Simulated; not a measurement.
# From density of states to photoemission: 1T-HfS₂ monolayer stretched by 5 %

1T-HfS₂ monolayer stretched by 5 %, a = 3.822 Å in the plane. Calculated with the PBEsol functional (a plane-wave cutoff of 420 eV and 12 × 12 × 1 k-points). Each shell's density of states is weighted with its atomic cross section and its angular factor (linearly polarised light, analyser at 30°) and broadened (Gaussian of 0.3 eV, Lorentzian of 0.2 eV growing by 0.03 eV per eV of depth). Atoms further below the surface count less.

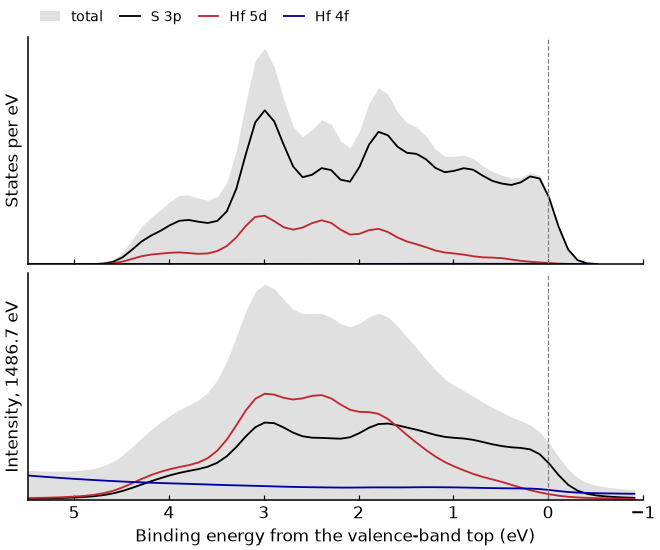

Of the filled states in the plot 76 % are S 3p, but they give 45 % of the intensity that these states yield at 1486.7 eV, since their cross section per electron is small. In the plot the spectrum peaks at 1.8 eV (Hf 5d, 46 %) and 3.0 eV (Hf 5d, 49 %). Another strong line lies outside the plot: Hf 4f at 11.9 eV. Measured levels of such inner shells lie deeper. Spin–orbit coupling, left out here, splits the Hf 4f line. With the lifetime broadening chosen here, its tail reaches into the plot and counts in the shares.

Kohn–Sham levels stand in for ionisation energies here, which is an approximation. Spin–orbit coupling is left out; it splits the Hf 4f level in two, over 1 eV apart. PBEsol also puts this level too high.

Measured cost: 4.4 s on 4 threads of Arm Neoverse V2, shared host (SCF, states at listed k-points and DOS, PBEsol, HfS2, 3 atoms, k-mesh 12×12×1, cutoff 420 eV).
